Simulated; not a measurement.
# Cost against accuracy in the optics of TiO2 (Rutile)

How far do the settings move the optical read-outs of TiO2 (Rutile)?

Method: DFT, PBE, plane-wave PAW, default files, scalar-relativistic, independent-particle optical response without local fields.

## (1) Set-up

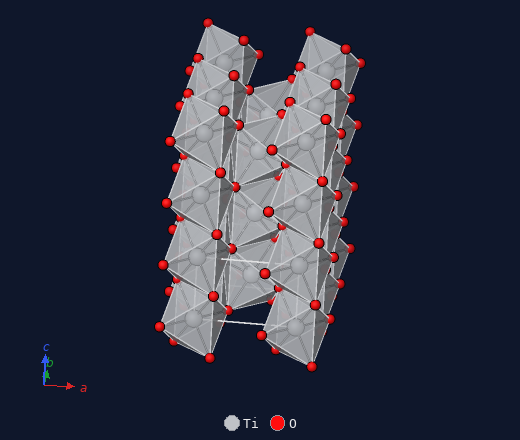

The starting structure, seen slightly off an axis (titanium light grey, oxygen red). 1×2×3 cells are drawn. Some periodic images of atoms are drawn too.

## (2) Spectrum

With the density converged, the vertical transitions are summed over the zone.

The input, input.yaml:

```yaml
crystal:
  lattice:
    - [4.5922, 0.0, 0.0]
    - [0.0, 4.5922, 0.0]
    - [0.0, 0.0, 2.9574]
  atoms:
    - { symbol: Ti, position: [0.5, 0.5, 0.5] }
    - { symbol: Ti, position: [0.0, 0.0, 0.0] }
    - { symbol: O, position: [0.80496, 0.19504, 0.5] }
    - { symbol: O, position: [0.69504, 0.69504, 0.0] }
    - { symbol: O, position: [0.19504, 0.80496, 0.5] }
    - { symbol: O, position: [0.30496, 0.30496, 0.0] }
kpoints:
  mp_grid: { grid: [5, 5, 8] }
scf:
  occupations: { method: fixed }
hamiltonian:
  xc: pbe
  pseudopotentials: { kind: paw }
output:
  optics:
    e_range: [0, 14]
    de: 0.05
    sigma: 0.1
    nscf_kmesh: { grid: [6, 6, 8] }
    bands: { spectra_wanted_up_to: 14 }
```

Run with:

```
$ dft run input.yaml --threads 4 --pin off --max-ram 8192MiB --backend cpu --events-out ev --progress --plain --runs-dir out
```

Numbers of over 12 decimals in the logs are rounded to 6 here.

Output:

```text
[...]
Crystal: 6 atoms, lattice volume = 62.367 Å³
Basis set: ecut = 420 eV, 1217 PW (Γ)
Bands: 30, of which v1, the nominal top of the filled ones, is band 24 counted from 1 (23 counted from 0)
[...]
Space group: P42/mnm (ITA 136), of the structure as read, at distance tolerance 4.0e-5 Å
k-points: 30 of 200
[...]
preconditioner: auto → Resta (q_TF=auto, 2.612 Å⁻¹)  ε∞=9.0  [insulator: Δε(μ)=1.877 eV  Ē_g=9.431 eV  n_scr=18 (ndim 8)  ℏωp=26.6 eV  f_vac=0.017  ε∞_Penn≈9.0]
[...]
SCF 1 converged in 9 iterations: F = -7277.279081 eV  dr2 = 7.97e-12
[...]
SCF converged after 9 iterations
Free energy (F): -7277.279081 eV
[...]
Fermi energy:    9.148328 eV
[...]
(head of the table of spectra)
# eps_inf(xx yy zz) = 7.532693 7.532693 8.896822
# eps_inf_bands = all
# eps_inf_summed_bands(xx yy zz) = 7.331300 7.331300 8.720444
# eps_inf_completed(xx yy zz) = 7.532693 7.532693 8.896822
# k_sum = mesh_cells
# eps2_relative_error = 0.0005
# eps_inf_relative_error = 0.0039
# f_sum_n_eff(xx yy zz) = 23.668463 23.668463 24.627144 of n_electrons = 48.000000
# f_sum_n_eff_momentum_only(xx yy zz) = 20.196395 20.196395 20.758674
# n_bands = 47
# n_bands_set_by = photon_energy
# valid_up_to_ev = 21.732618
# loss_band_truncation_warned_of = loss_summed_bands_zz
# evaluated_top_ev = 81.600000
# all_electron_strengths = true
# band_completion = completed
# lanczos_steps = 14
# wanted_up_to_ev = 14.000000
# change_inside_cells = 0.0046 (estimated)
```

Wall time 23 s (4 threads of Intel Xeon Platinum 8488C (Sapphire Rapids), shared host); peak memory 1.2 GiB.

Numbers from this step:

```
electronic dielectric constant ε∞, mean over x, y and z (by symmetry where fewer were run)                                                          : 7.987
absorption onset, first axis (α over 10⁴ cm⁻¹, or the direct gap if that lies higher)                                                               : 2.366 eV
main peak of Im epsilon, first axis                                                                                                                 : 2.986 eV
photocurrent from vertical transitions in a film 500 nm thick on a perfect mirror (two passes), AM1.5G, no front reflection, all carriers collected : 9.405 mA/cm²
least direct gap on the mesh                                                                                                                        : 1.898 eV
bands summed                                                                                                                                        : 47
spectra valid up to                                                                                                                                 : 21.73 eV
program's estimate of the k-sum error in Im epsilon                                                                                                 : 0.05 %
electrons in the f-sum                                                                                                                              : 23.67
```

The Im ε has structure finer than the step of the table below, so its rows give means over 0.5 eV, whole bins alone (the curve runs from 0 to 14 eV). Peaks (eV: height): E ∥ x or y 3.00: 12.8, 3.45: 11.7, 4.50: 10.8, 7.55: 8.10; E ∥ z 3.75: 15.3, 5.80: 6.83, 7.40: 15.7.

Im ε against photon energy; means over each step:

| photon energy (eV) | E ∥ x or y | E ∥ z |
| --- | --- | --- |
| 1.5 | 0 | 0 |
| 2.0 | 0.0363 | 0.00345 |
| 2.5 | 0.946 | 1.84 |
| 3.0 | 9.37 | 10.9 |
| 3.5 | 10.3 | 13.2 |
| 4.0 | 8.89 | 12.2 |
| 4.5 | 9.13 | 8.13 |
| 5.0 | 5.52 | 4.77 |
| 5.5 | 3.62 | 3.59 |
| 6.0 | 3.39 | 5.35 |
| 6.5 | 4.37 | 5.04 |
| 7.0 | 6.11 | 7.30 |
| 7.5 | 7.20 | 14.3 |
| 8.0 | 5.79 | 8.57 |
| 8.5 | 3.69 | 6.63 |
| 9.0 | 1.71 | 3.94 |
| 9.5 | 1.65 | 2.96 |
| 10.0 | 1.43 | 1.57 |
| 10.5 | 1.19 | 0.988 |
| 11.0 | 0.999 | 0.764 |
| 11.5 | 1.01 | 0.513 |
| 12.0 | 1.18 | 0.393 |
| 12.5 | 1.26 | 0.628 |
| 13.0 | 1.92 | 0.822 |
| 13.5 | 1.63 | 0.617 |

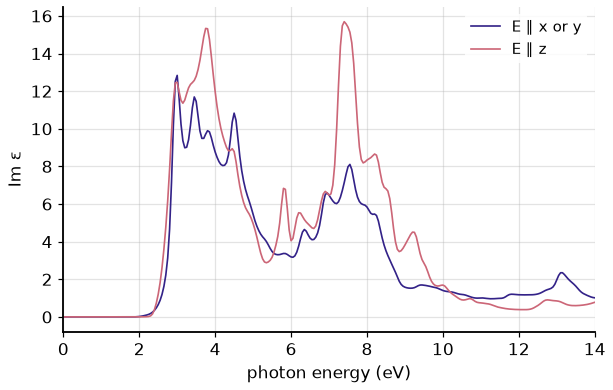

Im ε against photon energy.

## (3) Scissors of 0.4 eV

The gap is opened by hand; the transitions move up and the static response falls.

Changes to input.yaml since step 2:

```diff
@@ -24,2 +24,3 @@
     sigma: 0.1
+    scissors: 0.4
     nscf_kmesh: { grid: [6, 6, 8] }
```

Output:

```text
[...]
Crystal: 6 atoms, lattice volume = 62.367 Å³
Basis set: ecut = 420 eV, 1217 PW (Γ)
Bands: 30, of which v1, the nominal top of the filled ones, is band 24 counted from 1 (23 counted from 0)
[...]
k-points: 30 of 200
[...]
SCF 1 converged in 9 iterations: F = -7277.279081 eV  dr2 = 7.97e-12
[...]
SCF converged after 9 iterations
Free energy (F): -7277.279081 eV
[...]
Fermi energy:    9.148328 eV
[...]
(head of the table of spectra)
# eps_inf(xx yy zz) = 7.045186 7.045186 8.296506
# eps_inf_bands = all
# eps_inf_summed_bands(xx yy zz) = 6.825488 6.825488 8.106166
# eps_inf_completed(xx yy zz) = 7.045186 7.045186 8.296506
# k_sum = mesh_cells
# eps2_relative_error = 0.0005
# eps_inf_relative_error = 0.0039
# f_sum_n_eff(xx yy zz) = 23.033431 23.033431 24.124969 of n_electrons = 48.000000
# f_sum_n_eff_momentum_only(xx yy zz) = 19.656972 19.656972 20.304588
# n_bands = 46
# n_bands_set_by = photon_energy
# valid_up_to_ev = 19.813545
# loss_band_truncation_warned_of = loss_summed_bands_zz
# evaluated_top_ev = 81.050000
# all_electron_strengths = true
# band_completion = completed
# lanczos_steps = 18
# wanted_up_to_ev = 14.000000
# change_inside_cells = 0.0049 (estimated)
```

The job ended after 21 s (4 threads; peak memory 1.2 GiB).

Numbers from this step:

```
electronic dielectric constant ε∞, mean over x, y and z (by symmetry where fewer were run)                                                          : 7.462
absorption onset, first axis (α over 10⁴ cm⁻¹, or the direct gap if that lies higher)                                                               : 2.742 eV
main peak of Im epsilon, first axis                                                                                                                 : 3.385 eV
photocurrent from vertical transitions in a film 500 nm thick on a perfect mirror (two passes), AM1.5G, no front reflection, all carriers collected : 4.546 mA/cm²
least direct gap on the mesh                                                                                                                        : 2.298 eV
bands summed                                                                                                                                        : 46
spectra valid up to                                                                                                                                 : 19.81 eV
electrons in the f-sum                                                                                                                              : 23.03
```

The runs together, line E ∥ x or y. The Im ε, E ∥ x or y by photon energy; read off at these points:

| photon energy (eV) | base run | scissors of 0.4 eV |
| --- | --- | --- |
| 1.0 | 0 | 0 |
| 2.0 | 0.0192 | 0 |
| 3.0 | 12.8 | 1.19 |
| 3.4 | 11.1 | 12.8 |
| 3.8 | 9.90 | 11.1 |
| 4.0 | 8.77 | 9.88 |
| 4.5 | 10.8 | 8.26 |
| 5.0 | 5.44 | 9.50 |
| 6.0 | 3.19 | 3.32 |
| 7.0 | 6.47 | 4.12 |
| 7.6 | 7.83 | 6.02 |
| 8.0 | 5.84 | 7.83 |
| 9.0 | 1.58 | 3.03 |
| 10.0 | 1.40 | 1.65 |
| 11.0 | 1.01 | 1.16 |
| 12.0 | 1.18 | 1.01 |
| 13.0 | 1.97 | - |
| 13.2 | 2.25 | - |
| 14.0 | 1.01 | - |

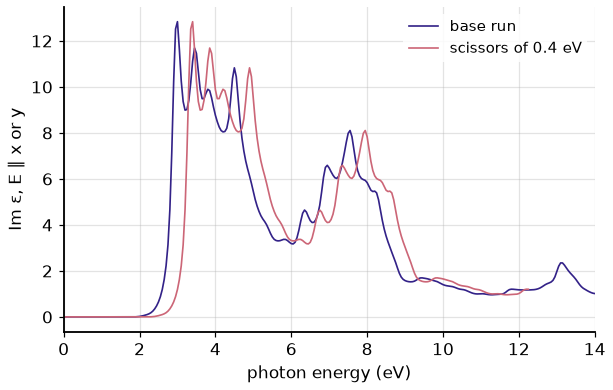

Im ε, E ∥ x or y against photon energy.

ε∞ goes from 7.99 to 7.46, the least direct gap goes from 1.90 to 2.30 eV, the onset goes from 2.37 to 2.74 eV and the main peak goes from 2.99 to 3.39 eV, at about the same cost.

## (4) Scissors of 0.8 eV

A scissors shift moves all empty bands up rigidly, as a cheap stand-in for the quasiparticle correction.

Changes to input.yaml since step 3:

```diff
@@ -24,3 +24,3 @@
     sigma: 0.1
-    scissors: 0.4
+    scissors: 0.8
     nscf_kmesh: { grid: [6, 6, 8] }
```

Output:

```text
[...]
Crystal: 6 atoms, lattice volume = 62.367 Å³
Basis set: ecut = 420 eV, 1217 PW (Γ)
Bands: 30, of which v1, the nominal top of the filled ones, is band 24 counted from 1 (23 counted from 0)
[...]
k-points: 30 of 200
[...]
SCF 1 converged in 9 iterations: F = -7277.279081 eV  dr2 = 7.97e-12
[...]
SCF converged after 9 iterations
Free energy (F): -7277.279081 eV
[...]
Fermi energy:    9.148328 eV
[...]
(head of the table of spectra)
# eps_inf(xx yy zz) = 6.638018 6.638018 7.795346
# eps_inf_bands = all
# eps_inf_summed_bands(xx yy zz) = 6.391057 6.391057 7.585181
# eps_inf_completed(xx yy zz) = 6.638018 6.638018 7.795346
# k_sum = mesh_cells
# eps2_relative_error = 0.0005
# eps_inf_relative_error = 0.0038
# f_sum_n_eff(xx yy zz) = 22.248581 22.248581 23.544474 of n_electrons = 48.000000
# f_sum_n_eff_momentum_only(xx yy zz) = 18.985105 18.985105 19.813876
# n_bands = 45
# n_bands_set_by = photon_energy
# valid_up_to_ev = 20.090801
# loss_band_truncation_warned_of = loss_summed_bands_zz
# evaluated_top_ev = 80.300000
# all_electron_strengths = true
# band_completion = completed
# lanczos_steps = 20
# wanted_up_to_ev = 14.000000
# change_inside_cells = 0.0050 (estimated)
```

Run time: 21 s. Hardware: 4 threads; peak memory 1.2 GiB; 79 s of CPU time.

Numbers from this step:

```
electronic dielectric constant ε∞, mean over x, y and z (by symmetry where fewer were run)                                                          : 7.024
absorption onset, first axis (α over 10⁴ cm⁻¹, or the direct gap if that lies higher)                                                               : 3.119 eV
main peak of Im epsilon, first axis                                                                                                                 : 3.785 eV
photocurrent from vertical transitions in a film 500 nm thick on a perfect mirror (two passes), AM1.5G, no front reflection, all carriers collected : 1.788 mA/cm²
least direct gap on the mesh                                                                                                                        : 2.698 eV
bands summed                                                                                                                                        : 45
spectra valid up to                                                                                                                                 : 20.09 eV
electrons in the f-sum                                                                                                                              : 22.25
```

The runs together, line E ∥ x or y. Table of Im ε, E ∥ x or y by photon energy; read off at these points:

| photon energy (eV) | base run | scissors of 0.8 eV |
| --- | --- | --- |
| 1.50 | 0 | 0 |
| 2.00 | 0.0192 | 0 |
| 2.50 | 0.651 | 0 |
| 3.00 | 12.8 | 0.101 |
| 3.50 | 11.5 | 2.22 |
| 3.80 | 9.90 | 12.8 |
| 4.00 | 8.77 | 8.99 |
| 4.25 | 8.06 | 11.7 |
| 4.50 | 10.8 | 9.49 |
| 5.00 | 5.44 | 8.04 |
| 5.50 | 3.48 | 7.78 |
| 6.00 | 3.19 | 4.40 |
| 6.50 | 4.19 | 3.31 |
| 7.00 | 6.47 | 3.76 |
| 7.50 | 7.98 | 4.46 |
| 8.00 | 5.84 | 6.02 |
| 8.50 | 3.52 | 6.76 |
| 9.00 | 1.58 | 5.47 |
| 9.50 | 1.68 | 2.59 |
| 10.00 | 1.40 | 1.53 |
| 10.50 | 1.19 | 1.60 |
| 11.00 | 1.01 | 1.33 |
| 11.50 | 0.984 | 1.08 |
| 12.00 | 1.18 | 0.970 |
| 12.50 | 1.22 | 1.13 |
| 13.00 | 1.97 | - |
| 13.15 | 2.35 | - |
| 13.50 | 1.64 | - |
| 14.00 | 1.01 | - |

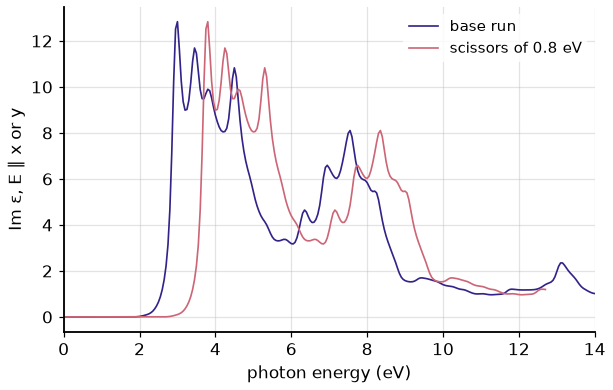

Im ε, E ∥ x or y, plotted against photon energy.

ε∞ goes from 7.99 to 7.02, the least direct gap goes from 1.90 to 2.70 eV, the onset goes from 2.37 to 3.12 eV and the main peak goes from 2.99 to 3.79 eV, at about the same cost.

## (5) Scissors of 1.2 eV

Changes to input.yaml since step 4:

```diff
@@ -24,3 +24,3 @@
     sigma: 0.1
-    scissors: 0.8
+    scissors: 1.2
     nscf_kmesh: { grid: [6, 6, 8] }
```

Output:

```text
[...]
Crystal: 6 atoms, lattice volume = 62.367 Å³
Basis set: ecut = 420 eV, 1217 PW (Γ)
Bands: 30, of which v1, the nominal top of the filled ones, is band 24 counted from 1 (23 counted from 0)
[...]
k-points: 30 of 200
[...]
SCF 1 converged in 9 iterations: F = -7277.279081 eV  dr2 = 7.97e-12
[...]
SCF converged after 9 iterations
Free energy (F): -7277.279081 eV
[...]
Fermi energy:    9.148328 eV
[...]
(head of the table of spectra)
# eps_inf(xx yy zz) = 6.290670 6.290670 7.367596
# eps_inf_bands = all
# eps_inf_summed_bands(xx yy zz) = 6.046632 6.046632 7.159812
# eps_inf_completed(xx yy zz) = 6.290670 6.290670 7.367596
# k_sum = mesh_cells
# eps2_relative_error = 0.0005
# eps_inf_relative_error = 0.0038
# f_sum_n_eff(xx yy zz) = 22.248581 22.248581 23.544474 of n_electrons = 48.000000
# f_sum_n_eff_momentum_only(xx yy zz) = 18.985105 18.985105 19.813876
# n_bands = 45
# n_bands_set_by = photon_energy
# valid_up_to_ev = 20.490801
# loss_band_truncation_warned_of = loss_summed_bands_zz
# evaluated_top_ev = 80.700000
# all_electron_strengths = true
# band_completion = completed
# lanczos_steps = 16
# wanted_up_to_ev = 14.000000
# change_inside_cells = 0.0048 (estimated)
```

Elapsed: 21 s, on 4 threads; peak memory 1.2 GiB; 80 s of CPU time.

Read-outs, printed or worked out from the files:

- electronic dielectric constant ε∞, mean over x, y and z (by symmetry where fewer were run): 6.650
- absorption onset, first axis (α over 10⁴ cm⁻¹, or the direct gap if that lies higher): 3.501 eV
- main peak of Im epsilon, first axis: 4.185 eV
- photocurrent from vertical transitions in a film 500 nm thick on a perfect mirror (two passes), AM1.5G, no front reflection, all carriers collected: 0.6043 mA/cm²
- least direct gap on the mesh: 3.098 eV
- spectra valid up to: 20.49 eV

The runs together, line E ∥ x or y. The Im ε, E ∥ x or y by photon energy; read off at these points:

| photon energy (eV) | base run | scissors of 1.2 eV |
| --- | --- | --- |
| 1.0 | 0 | 0 |
| 2.0 | 0.0192 | 0 |
| 3.0 | 12.8 | 2.3e-4 |
| 3.4 | 11.1 | 0.101 |
| 4.0 | 8.77 | 4.66 |
| 4.2 | 8.04 | 12.8 |
| 4.5 | 10.8 | 9.41 |
| 4.6 | 9.50 | 11.1 |
| 5.0 | 5.44 | 9.90 |
| 6.0 | 3.19 | 6.78 |
| 7.0 | 6.47 | 3.37 |
| 7.6 | 7.83 | 4.56 |
| 8.0 | 5.84 | 5.43 |
| 9.0 | 1.58 | 6.13 |
| 10.0 | 1.40 | 2.12 |
| 11.0 | 1.01 | 1.56 |
| 12.0 | 1.18 | 1.02 |
| 13.0 | 1.97 | 1.20 |
| 13.2 | 2.25 | - |
| 14.0 | 1.01 | - |

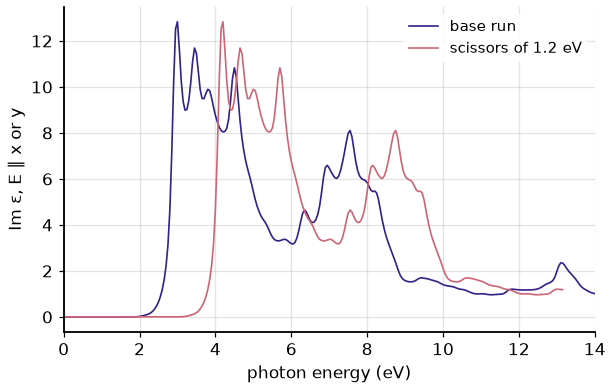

Im ε, E ∥ x or y against photon energy.

ε∞ goes from 7.99 to 6.65, the least direct gap goes from 1.90 to 3.10 eV, the onset goes from 2.37 to 3.50 eV and the main peak goes from 2.99 to 4.19 eV, at about the same cost.

## (6) Scissors of 1.6 eV

Changes to input.yaml since step 5:

```diff
@@ -24,3 +24,3 @@
     sigma: 0.1
-    scissors: 1.2
+    scissors: 1.6
     nscf_kmesh: { grid: [6, 6, 8] }
```

Output:

```text
[...]
Crystal: 6 atoms, lattice volume = 62.367 Å³
Basis set: ecut = 420 eV, 1217 PW (Γ)
Bands: 30, of which v1, the nominal top of the filled ones, is band 24 counted from 1 (23 counted from 0)
[...]
k-points: 30 of 200
[...]
SCF 1 converged in 9 iterations: F = -7277.279081 eV  dr2 = 7.97e-12
[...]
SCF converged after 9 iterations
Free energy (F): -7277.279081 eV
[...]
Fermi energy:    9.148328 eV
[...]
(head of the table of spectra)
# eps_inf(xx yy zz) = 5.989938 5.989938 6.996204
# eps_inf_bands = all
# eps_inf_summed_bands(xx yy zz) = 5.714428 5.714428 6.762120
# eps_inf_completed(xx yy zz) = 5.989938 5.989938 6.996204
# k_sum = mesh_cells
# eps2_relative_error = 0.0005
# eps_inf_relative_error = 0.0038
# f_sum_n_eff(xx yy zz) = 21.363825 21.363825 22.735318 of n_electrons = 48.000000
# f_sum_n_eff_momentum_only(xx yy zz) = 18.226408 18.226408 19.128793
# n_bands = 44
# n_bands_set_by = photon_energy
# valid_up_to_ev = 19.918231
# loss_band_truncation_warned_of = loss_summed_bands_zz
# evaluated_top_ev = 80.550000
# all_electron_strengths = true
# band_completion = completed
# lanczos_steps = 15
# wanted_up_to_ev = 14.000000
# change_inside_cells = 0.0042 (estimated)
```

Elapsed: 23 s, on 4 threads; peak memory 1.2 GiB; 86 s of CPU time.

Numbers from this step:

| Property | Result |
| --- | --- |
| electronic dielectric constant ε∞, mean over x, y and z (by symmetry where fewer were run) | 6.325 |
| absorption onset, first axis (α over 10⁴ cm⁻¹, or the direct gap if that lies higher) | 3.881 eV |
| main peak of Im epsilon, first axis | 4.586 eV |
| photocurrent from vertical transitions in a film 500 nm thick on a perfect mirror (two passes), AM1.5G, no front reflection, all carriers collected | 0.1190 mA/cm² |
| least direct gap on the mesh | 3.498 eV |
| bands summed | 44 |
| spectra valid up to | 19.92 eV |
| electrons in the f-sum | 21.36 |

The Im ε, E ∥ x or y has structure finer than the step of the table below, so its rows give means over 0.5 eV, whole bins alone (the curve runs from 0 to 14 eV). Peaks (eV: height): base run 3.00: 12.8, 3.45: 11.7, 4.50: 10.8, 7.55: 8.10; scissors of 1.6 eV 4.60: 12.8, 5.05: 11.7, 6.10: 10.8, 9.15: 8.10.

The runs together, line E ∥ x or y. Im ε, E ∥ x or y against photon energy; means over each step:

| photon energy (eV) | base run | scissors of 1.6 eV |
| --- | --- | --- |
| 1.5 | 0 | 0 |
| 2.0 | 0.0363 | 0 |
| 2.5 | 0.946 | 0 |
| 3.0 | 9.37 | 0 |
| 3.5 | 10.3 | 0.0157 |
| 4.0 | 8.89 | 0.507 |
| 4.5 | 9.13 | 8.01 |
| 5.0 | 5.52 | 10.2 |
| 5.5 | 3.62 | 9.19 |
| 6.0 | 3.39 | 9.18 |
| 6.5 | 4.37 | 6.20 |
| 7.0 | 6.11 | 3.84 |
| 7.5 | 7.20 | 3.29 |
| 8.0 | 5.79 | 4.22 |
| 8.5 | 3.69 | 5.80 |
| 9.0 | 1.71 | 7.05 |
| 9.5 | 1.65 | 6.06 |
| 10.0 | 1.43 | 4.26 |
| 10.5 | 1.19 | 1.92 |
| 11.0 | 0.999 | 1.63 |
| 11.5 | 1.01 | 1.48 |
| 12.0 | 1.18 | 1.24 |
| 12.5 | 1.26 | 1.02 |
| 13.0 | 1.92 | 0.983 |
| 13.5 | 1.63 | 1.17 |

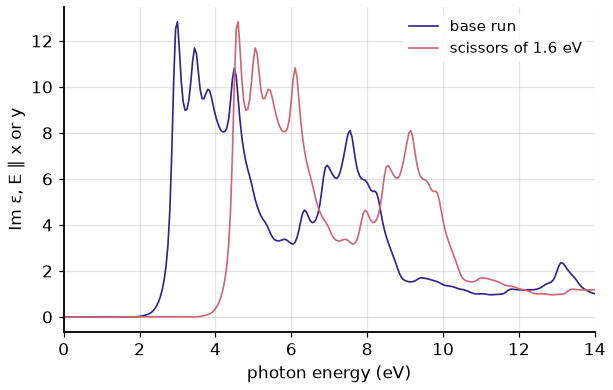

Im ε, E ∥ x or y, plotted against photon energy.

ε∞ goes from 7.99 to 6.33, the least direct gap goes from 1.90 to 3.50 eV, the onset goes from 2.37 to 3.88 eV and the main peak goes from 2.99 to 4.59 eV, at about the same cost.

(Continued in part 2 of 2.)

[Logs are printed without paths, hosts, clocks, repeated set-up lines and the standing remarks that a program may print on its own settings, such as how far it seeks lower states.]

[Hosts, paths, dates, database ids (printed as entryN), source tags and the programs' standing remarks are cut or masked in the printed files.]
